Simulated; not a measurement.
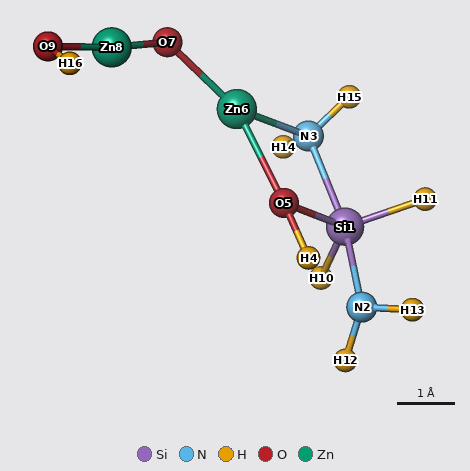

Figure 1. The input geometry (ball-and-stick view, seen at a tilt; atoms are numbered from 1 in the order of the input). Sticks mark near contacts.

**Run report: Zn$_{2}$SiN$_{2}$H$_{8}$O$_{3}$, single-point calculation**

System: Zn$_{2}$SiN$_{2}$H$_{8}$O$_{3}$.
Method: RKS PBE0-D4/def2-TZVPP.

The geometry is a transition state. The reaction was set up to form Si1–O5 and N2–H4 and to break Si1–N2 and H4–O5 (atoms counted from 1 in the order of the input); sticks are drawn by distance alone. The geometry comes from this level: PBE0-D4/def2-TZVP.

## Input
```yaml
crystal:
  periodic: [false, false, false]
  atoms:
    - {symbol: Si, position_ang: [-1.448977, 0.696504, -0.808210]}
    - {symbol: N, position_ang: [-1.064374, 0.027824, -2.576844]}
    - {symbol: N, position_ang: [-1.379353, 1.123481, 1.096252]}
    - {symbol: H, position_ang: [-0.089540, -0.348326, -1.707885]}
    - {symbol: O, position_ang: [0.016370, -0.130720, -0.566198]}
    - {symbol: Zn, position_ang: [0.341861, 0.144921, 1.361917]}
    - {symbol: O, position_ang: [1.603401, -0.315505, 2.543191]}
    - {symbol: Zn, position_ang: [2.982997, -1.359713, 2.284064]}
    - {symbol: O, position_ang: [4.376894, -2.454238, 2.208303]}
    - {symbol: H, position_ang: [-2.756500, -0.007498, -0.678794]}
    - {symbol: H, position_ang: [-1.460790, 2.133012, -1.206306]}
    - {symbol: H, position_ang: [-1.667555, -0.685446, -2.963438]}
    - {symbol: H, position_ang: [-0.834221, 0.692172, -3.303268]}
    - {symbol: H, position_ang: [-2.162735, 0.760343, 1.627557]}
    - {symbol: H, position_ang: [-1.340046, 2.117142, 1.293628]}
    - {symbol: H, position_ang: [4.882469, -2.393954, 1.395930]}
basis:
  gaussian: {orbitals: def2-TZVPP}
hamiltonian: {xc: pbe0, dispersion: d4}
output: {orbitals: {seedname: orbitals}}
```

Machine: 5 CPU threads and a GPU, shared host.

Run as:
```bash
dft run in.yaml --threads 5 --pin off --events-out ev --progress --plain --max-ram 66560MiB --backend cuda --devices 0, --max-vram 37GiB
```

## Output
```
Functional definition: PBE0
  name "PBE0"
  cite "Adamo & Barone, J. Chem. Phys. 110, 6158 (1999) doi:10.1063/1.478522"
  cite "Perdew, Burke & Ernzerhof, Phys. Rev. Lett. 77, 3865 (1996) doi:10.1103/PhysRevLett.77.3865"
  parent pbe
  parameter a = 0.25
  parameter kappa = 0.804
  parameter beta = 0.06672455060314922
  exchange = (1 - a)*pbe_x(kappa = kappa, mu = beta*pi^2/3) + a*exact_x
  correlation = pbe_c(beta = beta)
2694 factors; their error is unknown
mean field evaluation 1: about -113922.3327 eV, gradient 1.3e2 eV
mean field evaluation 2: about -113833.9108 eV, gradient 2.5e2 eV
mean field evaluation 4: about -113949.1563 eV, gradient 2.0e1 eV
mean field evaluation 8: about -113949.8027 eV, gradient 4.5e-1 eV
mean field evaluation 16: about -113950.0076 eV, gradient 3.2e-3 eV
mean field -113950.00758686 eV, -4187.5855407277 hartree, gradient 4.0e-5 eV, S^2 0.000000; 0 other end points of the search recorded, 0 dependent functions left out
reference -113950.00763747 eV, -4187.5855425878 hartree; 60, 60 occupied and 377, 377 virtual orbitals, 2694 factors
Total energy: -113950.34478699 eV, -4187.5979326042 hartree
```

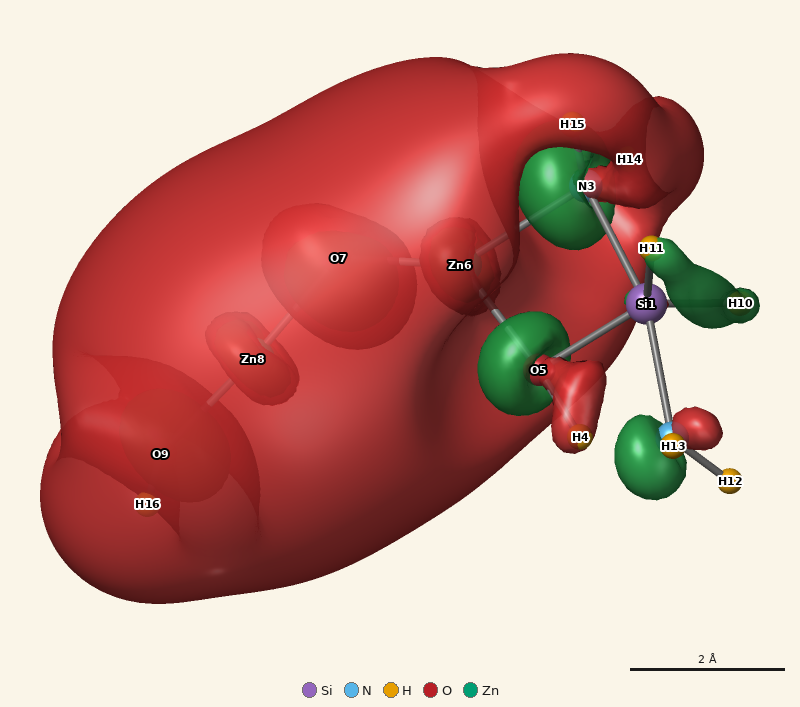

Figure 2. The LUMO at ±0.04 Å⁻³ᐟ² (green and red are the two phases), seen at a tilt. It lies mainly on Zn8 (40 %), Zn6 (25 %) and O7 (10 %). Its energy is −0.90 eV.

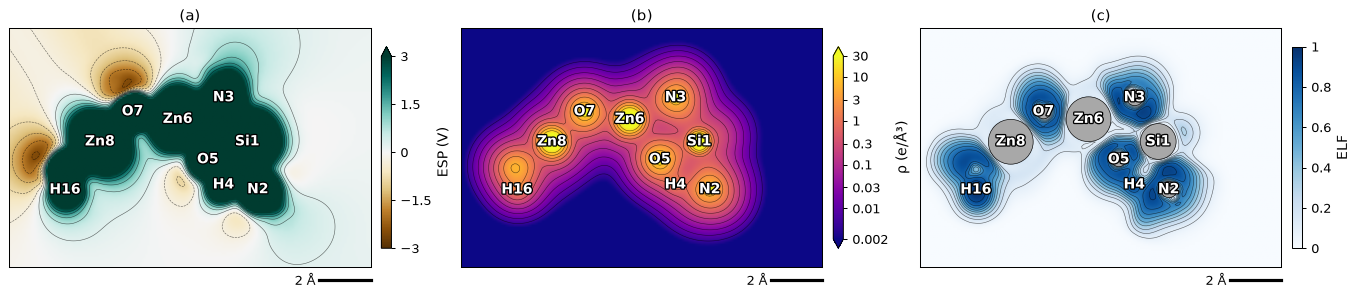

Figure 3. (a) molecular electrostatic potential; (b) electron density; (c) ELF on the plane of atoms N3, Zn6 and O7. Grey discs, where drawn, cover atomic cores.

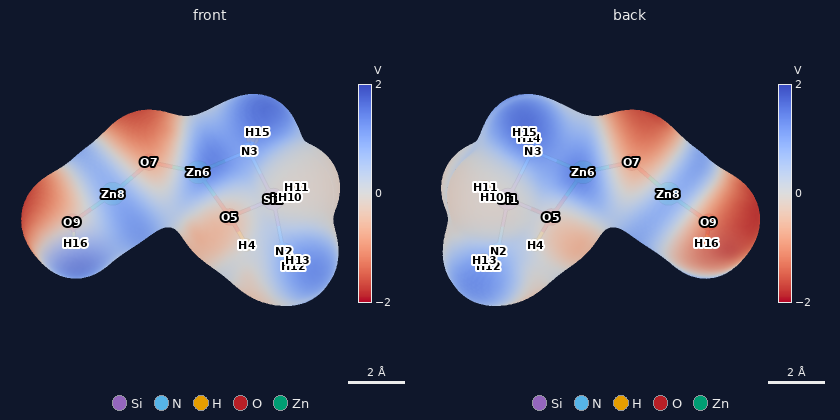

Figure 4. The molecular electrostatic potential painted on the density surface at 0.001 e/bohr³, seen at a tilt and from behind; the colour scale runs from red (negative) to blue (positive).

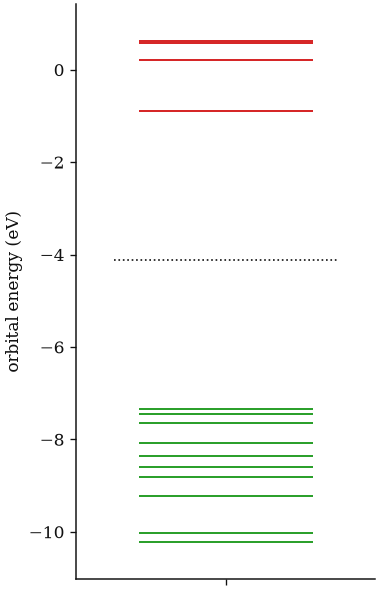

Figure 5. Orbital energies near the frontier; the dotted line parts filled from empty levels, and levels within 0.02 eV of each other stand side by side. Highest filled −7.34 eV, lowest empty −0.90 eV, 6.44 eV apart.

## Summary

```tsv
quantity	value
outcome	converged
total energy	−113950.3448 eV
mean-field energy	−113950.0076 eV
dispersion energy	−0.3371 eV
SCF solution under orbital rotations	stable
HOMO	−7.34 eV
LUMO	−0.90 eV
wall time	8 s (CPU time 5.2 s; the host was busy)
peak memory	0.93 GiB
```

Hardware: one NVIDIA H100 GPU, with 5 threads of AMD EPYC 7R13. The machine and GPU were shared, and the program was a development build.
